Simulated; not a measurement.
# MgBH (singlet): PBE0, B3LYP, r2SCANh over a scan of the scale of all distances, cc-pVDZ

How well do these functionals follow the top wave-function level for MgBH (singlet) over a scan of the scale of all distances?

The runs use an electronic-structure code, Gaussian basis; cc-pVDZ, all electrons in the functionals.

To be run: PBE0, B3LYP, r2SCANh, at 0.867; 1.000; 1.128; 1.286; 1.489; 1.774; 2.006; 2.405.

19 further runs of the same task are left out: 4 for a known fault of the program, 12 that didn't finish, 3 set aside as unsound or not needed. Runs told in other sessions of the task aren't counted.

## 1. The system

The geometry derives from a PBE0/def2-TZVP stationary point (not a proven minimum). All distances are scaled together.

3 atoms, charge 0, spin multiplicity 1.

Atoms are counted from 1 here; the program's logs count them from 0.

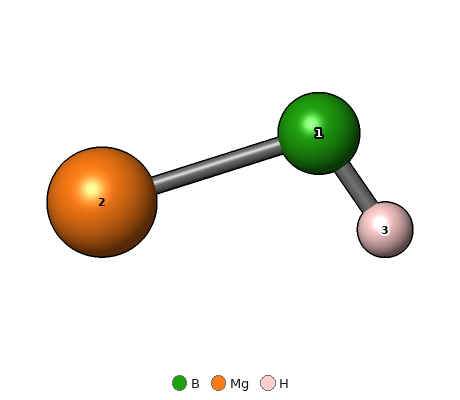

The geometry (boron green, magnesium orange, hydrogen pink); atoms are numbered from 1 in the order of the file.

Geometry (Å):

```xyz
3

B     0.0000   -0.1899    1.5908
Mg    0.0000    0.0452   -0.7932
H     0.0000    0.9473    2.0641
```

No dispersion term is added. B3LYP takes the VWN-RPA correlation.

The geometry shown and the zero of energy belong to the point 1.000. The yardstick, FCI, and other wave-function levels (R restricted, U unrestricted, valence and pair active spaces) come from earlier runs.

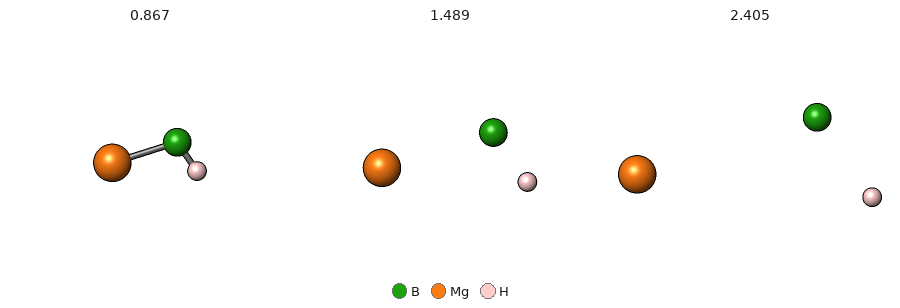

Three points of the scan; sticks are drawn by distance.

## 2. PBE0, 0.867

The input, in.yaml:

```yaml
crystal:
  periodic: [false, false, false]
  atoms:
    - {symbol: B, position_ang: [0.000000, -0.164614, 1.379265]}
    - {symbol: Mg, position_ang: [0.000000, 0.039162, -0.687718]}
    - {symbol: H, position_ang: [0.000000, 0.821274, 1.789534]}
basis:
  gaussian: {orbitals: cc-pVDZ}
magnetization: {spin_polarized: true, initial_magnetization: 0}
hamiltonian: {xc: {name: PBE0}}
output: {forces: true, orbitals: {seedname: orbitals}}
```

Run with:

```console
dft run in.yaml --threads 1 --pin off --events-out ev --progress --plain --max-ram 2393MiB
```

The program printed (excerpt; [...] marks lines left out):

```text
Functional definition: PBE0
  name "PBE0"
  cite "Adamo & Barone, J. Chem. Phys. 110, 6158 (1999) doi:10.1063/1.478522"
  cite "Perdew, Burke & Ernzerhof, Phys. Rev. Lett. 77, 3865 (1996) doi:10.1103/PhysRevLett.77.3865"
  parent pbe
[...]
341 factors; integrals over basis functions are off by at most 6.4e-4 eV
[...]
mean field -6128.29610460 eV, -225.2107279356 hartree, gradient 6.2e-7 eV, S^2 0.664920; 10 other end points of the search recorded, 0 dependent functions left out
[...]
reference -6128.29613090 eV, -225.2107289023 hartree; 9, 9 occupied and 28, 28 virtual orbitals, 341 factors
Total energy: -6128.29613090 eV, -225.2107289023 hartree
Atom 0 at     0.000000    -0.164614     1.379265 Å, force    -0.000000    -4.775586    -0.448192 eV/Å
Atom 1 at     0.000000     0.039162    -0.687718 Å, force     0.000000    -0.007885    -1.965117 eV/Å
Atom 2 at     0.000000     0.821274     1.789534 Å, force     0.000000     4.783471     2.413309 eV/Å
Dipole moment:     0.085441     0.062997    -0.310946 e Å
```

Run time: 7 s. Hardware: 1 thread of Intel Xeon at 2.60GHz, shared host.

From the report: ⟨S²⟩ of the determinant 0.665 (pure singlet: 0.00). The determinant of PBE0 (⟨S²⟩ 0.66) is far from a pure spin state, so its energy mixes those of several spin states; that is harmless only where they are near-degenerate.

## 3. PBE0, 1.000

The input, in.yaml:

```yaml
crystal:
  periodic: [false, false, false]
  atoms:
    - {symbol: B, position_ang: [0.000000, -0.189866, 1.590848]}
    - {symbol: Mg, position_ang: [0.000000, 0.045170, -0.793215]}
    - {symbol: H, position_ang: [0.000000, 0.947259, 2.064053]}
basis:
  gaussian: {orbitals: cc-pVDZ}
magnetization: {spin_polarized: true, initial_magnetization: 0}
hamiltonian: {xc: {name: PBE0}}
output: {orbitals: {seedname: orbitals}}
```

Same command.

The program printed (excerpt; [...] marks lines left out):

```text
Functional definition: PBE0
  name "PBE0"
  cite "Adamo & Barone, J. Chem. Phys. 110, 6158 (1999) doi:10.1063/1.478522"
  cite "Perdew, Burke & Ernzerhof, Phys. Rev. Lett. 77, 3865 (1996) doi:10.1103/PhysRevLett.77.3865"
  parent pbe
[...]
341 factors; integrals over basis functions are off by at most 7.2e-4 eV
[...]
mean field -6128.93606437 eV, -225.2342460236 hartree, gradient 6.0e-6 eV, S^2 0.545658; 8 other end points of the search recorded, 0 dependent functions left out
reference -6128.93609086 eV, -225.2342469971 hartree; 9, 9 occupied and 28, 28 virtual orbitals, 341 factors
Total energy: -6128.93609086 eV, -225.2342469971 hartree
```

Wall time 4.2 s (1 thread of Intel Xeon at 2.60GHz, shared host).

From the report: ⟨S²⟩ of the determinant 0.546 (pure singlet: 0.00). The determinant of PBE0 (⟨S²⟩ 0.55) is far from a pure spin state, so its energy mixes those of several spin states; that is harmless only where they are near-degenerate.

The fields below are evaluated on a grid from the run's orbitals.

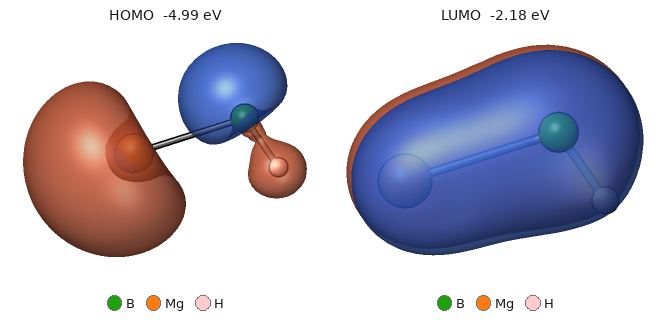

PBE0/cc-pVDZ orbitals (alpha spin) near the gap, drawn at the value that encloses 70 % of each; the two colours are the two signs.

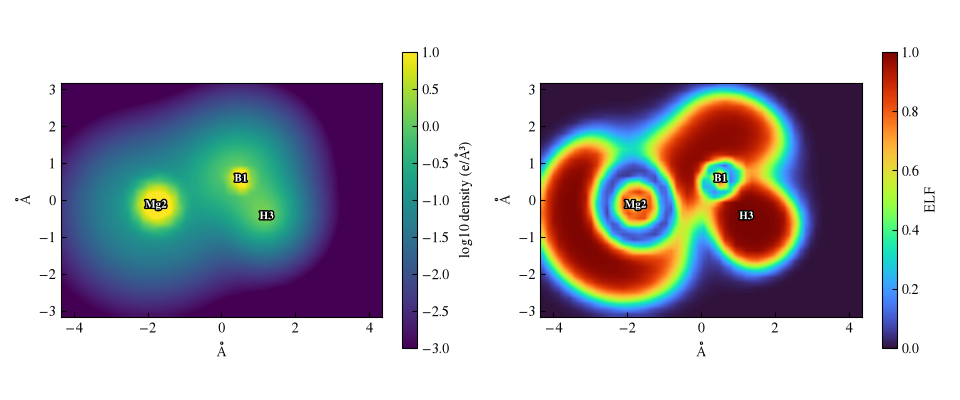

Density (left) and ELF (right) in a plane through or near 3 of the atoms.

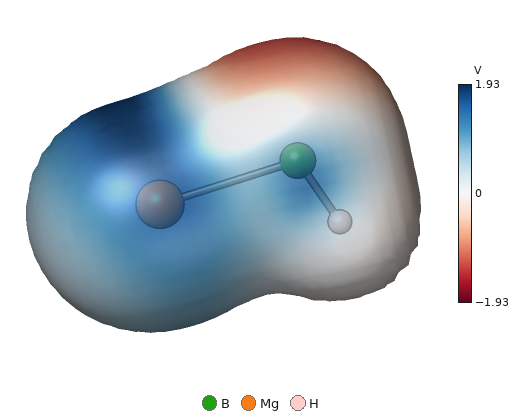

The potential that a unit positive charge feels on the 0.002 e/bohr³ surface, from -1.25 V near B1 to 1.93 V near Mg2.

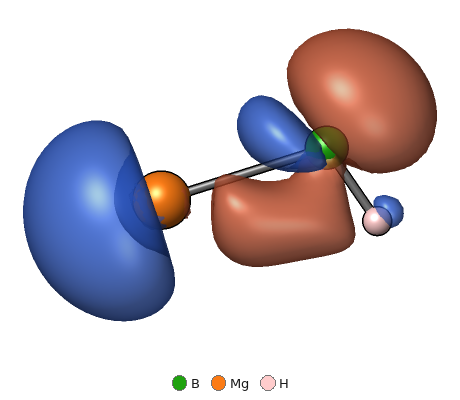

Spin density at ±0.02 e/Å³ (alpha excess blue, beta excess red).

## 4. PBE0, 1.128

The input, in.yaml:

```yaml
crystal:
  periodic: [false, false, false]
  atoms:
    - {symbol: B, position_ang: [0.000000, -0.214169, 1.794476]}
    - {symbol: Mg, position_ang: [0.000000, 0.050952, -0.894747]}
    - {symbol: H, position_ang: [0.000000, 1.068508, 2.328252]}
basis:
  gaussian: {orbitals: cc-pVDZ}
magnetization: {spin_polarized: true, initial_magnetization: 0}
hamiltonian: {xc: {name: PBE0}}
output: {forces: true, orbitals: {seedname: orbitals}}
```

The command is unchanged.

The program printed:

```text
Functional definition: PBE0
  name "PBE0"
  cite "Adamo & Barone, J. Chem. Phys. 110, 6158 (1999) doi:10.1063/1.478522"
  cite "Perdew, Burke & Ernzerhof, Phys. Rev. Lett. 77, 3865 (1996) doi:10.1103/PhysRevLett.77.3865"
  parent pbe
  parameter a = 0.25
  parameter kappa = 0.804
  parameter beta = 0.06672455060314922
  exchange = (1 - a)*pbe_x(kappa = kappa, mu = beta*pi^2/3) + a*exact_x
  correlation = pbe_c(beta = beta)
342 factors; integrals over basis functions are off by at most 1.1e-3 eV
mean field evaluation 1: about -6126.5705 eV, gradient 1.2e1 eV
mean field evaluation 2: about -6123.0938 eV, gradient 1.9e1 eV
mean field evaluation 4: about -6128.5307 eV, gradient 7.2e-1 eV
mean field evaluation 8: about -6128.5744 eV, gradient 3.4e-2 eV
mean field evaluation 16: about -6128.6040 eV, gradient 2.9e-1 eV
mean field evaluation 32: about -6128.6277 eV, gradient 2.3e-5 eV
mean field -6128.62770335 eV, -225.2229139651 hartree, gradient 1.0e-5 eV, S^2 0.390732; 7 other end points of the search recorded, 0 dependent functions left out
the calculation of the forces begins
reference -6128.62773005 eV, -225.2229149463 hartree; 9, 9 occupied and 28, 28 virtual orbitals, 342 factors
Total energy: -6128.62773005 eV, -225.2229149463 hartree
Atom 0 at     0.000000    -0.214169     1.794476 Å, force     0.000000     1.916197     0.069005 eV/Å
Atom 1 at     0.000000     0.050952    -0.894747 Å, force    -0.000000    -0.087103     0.642299 eV/Å
Atom 2 at     0.000000     1.068508     2.328252 Å, force    -0.000000    -1.829093    -0.711304 eV/Å
Dipole moment:    -0.000000     0.044136    -0.339772 e Å
```

Wall time 3.6 s (1 thread of Intel Xeon at 2.60GHz, shared host).

From the report: ⟨S²⟩ of the determinant 0.391 (pure singlet: 0.00).

From 1.000: +0.308 eV.

## 5. PBE0, 1.286

The input, in.yaml:

```yaml
crystal:
  periodic: [false, false, false]
  atoms:
    - {symbol: B, position_ang: [0.000000, -0.244168, 2.045830]}
    - {symbol: Mg, position_ang: [0.000000, 0.058089, -1.020075]}
    - {symbol: H, position_ang: [0.000000, 1.218175, 2.654372]}
basis:
  gaussian: {orbitals: cc-pVDZ}
magnetization: {spin_polarized: true, initial_magnetization: 0}
hamiltonian: {xc: {name: PBE0}}
output: {orbitals: {seedname: orbitals}}
```

Launched as before.

The program printed (excerpt; [...] marks lines left out):

```text
Functional definition: PBE0
  name "PBE0"
  cite "Adamo & Barone, J. Chem. Phys. 110, 6158 (1999) doi:10.1063/1.478522"
  cite "Perdew, Burke & Ernzerhof, Phys. Rev. Lett. 77, 3865 (1996) doi:10.1103/PhysRevLett.77.3865"
  parent pbe
[...]
341 factors; integrals over basis functions are off by at most 1.3e-3 eV
[...]
mean field -6127.90674127 eV, -225.1964190975 hartree, gradient 8.7e-6 eV, S^2 0.103196; 7 other end points of the search recorded, 0 dependent functions left out
reference -6127.90676794 eV, -225.1964200773 hartree; 9, 9 occupied and 28, 28 virtual orbitals, 341 factors
Total energy: -6127.90676794 eV, -225.1964200773 hartree
```

It took 4.1 s on 1 thread of Intel Xeon at 2.60GHz, shared host.

From the report: ⟨S²⟩ of the determinant 0.103 (pure singlet: 0.00).

From 1.000: +1.029 eV.

Orbitals, density, ELF and potential are computed afterwards from the orbital file.

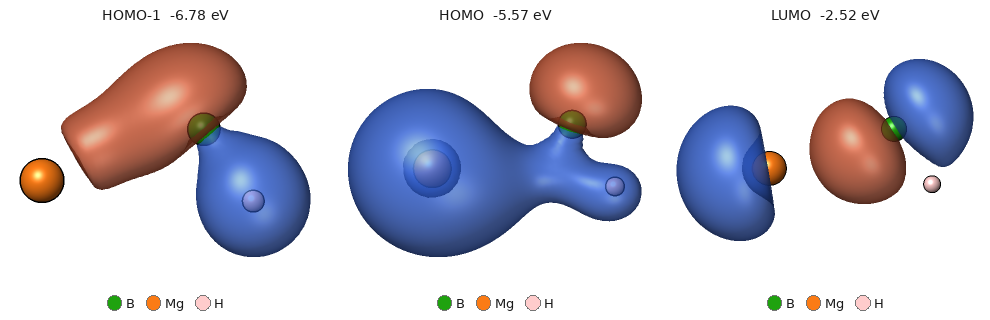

PBE0/cc-pVDZ orbitals (alpha spin) near the gap, drawn at the value that encloses 70 % of each; the two colours are the two signs.

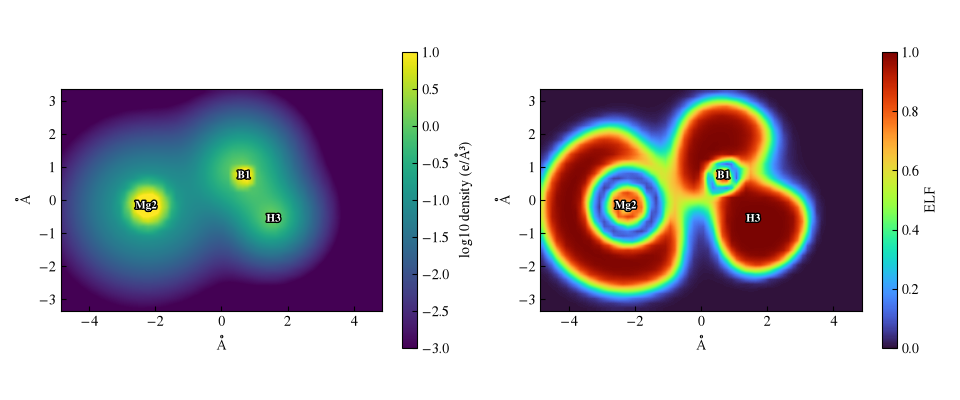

Density (left) and ELF (right) in a plane through or near 3 of the atoms.

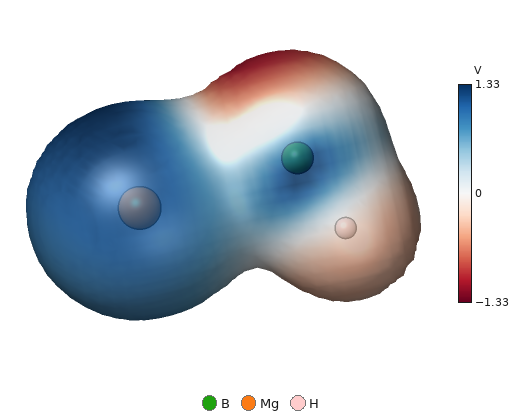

The potential that a unit positive charge feels on the 0.002 e/bohr³ surface, from -1.07 V near B1 to 1.33 V near Mg2.

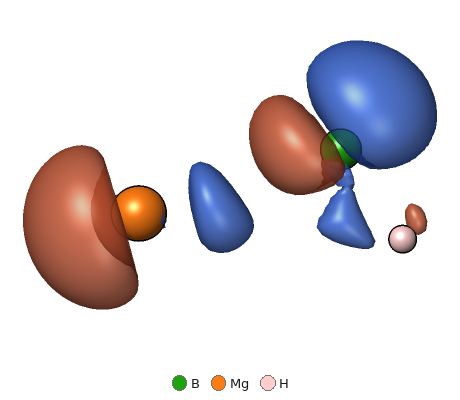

Spin density at ±0.01 e/Å³ (alpha excess blue, beta excess red).

## 6. PBE0, 1.489

The input, in.yaml:

```yaml
crystal:
  periodic: [false, false, false]
  atoms:
    - {symbol: B, position_ang: [0.000000, -0.282710, 2.368772]}
    - {symbol: Mg, position_ang: [0.000000, 0.067258, -1.181097]}
    - {symbol: H, position_ang: [0.000000, 1.410469, 3.073375]}
basis:
  gaussian: {orbitals: cc-pVDZ}
magnetization: {spin_polarized: true, initial_magnetization: 0}
hamiltonian: {xc: {name: PBE0}}
output: {orbitals: {seedname: orbitals}}
```

Launched as before.

The program printed (excerpt; [...] marks lines left out):

```text
Functional definition: PBE0
  name "PBE0"
  cite "Adamo & Barone, J. Chem. Phys. 110, 6158 (1999) doi:10.1063/1.478522"
  cite "Perdew, Burke & Ernzerhof, Phys. Rev. Lett. 77, 3865 (1996) doi:10.1103/PhysRevLett.77.3865"
  parent pbe
[...]
343 factors; integrals over basis functions are off by at most 6.5e-4 eV
[...]
mean field -6126.97139735 eV, -225.1620458422 hartree, gradient 2.4e-6 eV, S^2 0.000000; 3 other end points of the search recorded, 0 dependent functions left out
reference -6126.97142472 eV, -225.1620468481 hartree; 9, 9 occupied and 28, 28 virtual orbitals, 343 factors
Total energy: -6126.97142472 eV, -225.1620468481 hartree
```

Wall time 1.9 s (1 thread of Intel Xeon at 2.60GHz, shared host).

From the report: ⟨S²⟩ of the determinant 0.000 (pure singlet: 0.00).

From 1.000: +1.965 eV.

## 7. PBE0, 1.774

The input, in.yaml:

```yaml
crystal:
  periodic: [false, false, false]
  atoms:
    - {symbol: B, position_ang: [0.000000, -0.336822, 2.822164]}
    - {symbol: Mg, position_ang: [0.000000, 0.080132, -1.407164]}
    - {symbol: H, position_ang: [0.000000, 1.680438, 3.661630]}
basis:
  gaussian: {orbitals: cc-pVDZ}
magnetization: {spin_polarized: true, initial_magnetization: 0}
hamiltonian: {xc: {name: PBE0}}
output: {orbitals: {seedname: orbitals}}
```

The command is unchanged.

The program printed (excerpt; [...] marks lines left out):

```text
Functional definition: PBE0
  name "PBE0"
  cite "Adamo & Barone, J. Chem. Phys. 110, 6158 (1999) doi:10.1063/1.478522"
  cite "Perdew, Burke & Ernzerhof, Phys. Rev. Lett. 77, 3865 (1996) doi:10.1103/PhysRevLett.77.3865"
  parent pbe
[...]
341 factors; integrals over basis functions are off by at most 1.0e-3 eV
[...]
mean field -6125.83401617 eV, -225.1202478548 hartree, gradient 8.1e-6 eV, S^2 0.000000; 3 other end points of the search recorded, 0 dependent functions left out
reference -6125.83404496 eV, -225.1202489128 hartree; 9, 9 occupied and 28, 28 virtual orbitals, 341 factors
Total energy: -6125.83404496 eV, -225.1202489128 hartree
```

Wall time 2.7 s (1 thread of Intel Xeon at 2.60GHz, shared host).

From the report: ⟨S²⟩ of the determinant 0.000 (pure singlet: 0.00).

From 1.000: +3.102 eV.

(Continued in part 2 of 3.)
